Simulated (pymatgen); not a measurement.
# The Debye–Waller factor in a powder pattern: Sr₃FeMoO₇

Sr₃FeMoO₇, tetragonal, space group I4mm (No. 107), with a = 4.037 Å and c = 20.707 Å (computed by DFT). The lines were computed for X-rays of 1.39222 Å by kinematic theory, once with the atoms at rest and then with B factors that average 0.50 Å², 1.00 Å² and 2.00 Å². Each pattern is scaled to its strongest line; the right panel compares each line with its height for atoms at rest, relative to the line at the lowest angle.

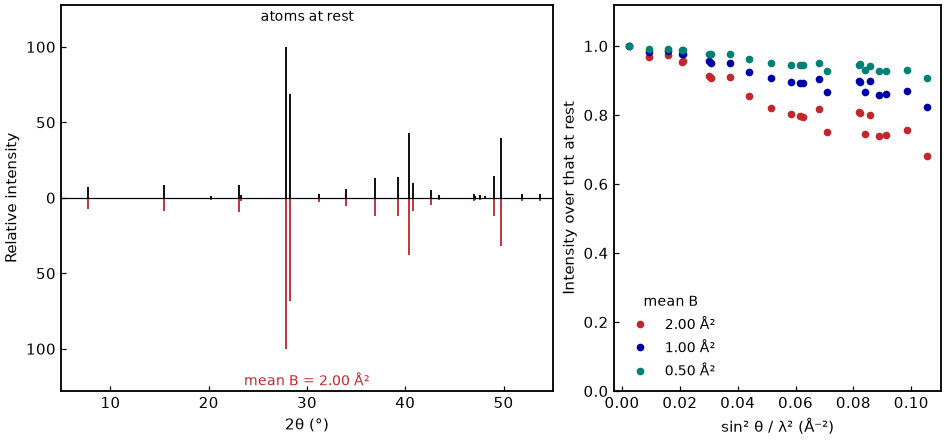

Thermal motion leaves every line where it is and weakens it by exp(−2B sin² θ/λ²), the more the higher the angle. (217) at 53.71°, the line at the highest angle that all runs share, keeps 68 % of its intensity when B averages 2.00 Å², measured against (002) at 7.71°. The formula with that mean B gives 66 %. Whether Sr₃FeMoO₇ takes this structure at room conditions isn't tested here.

Wall times of the underlying runs (pymatgen, X-ray powder pattern, Sr3FeMoO7): 4 runs, 1.4 s each, on 1 thread of Arm Neoverse V1, shared host.
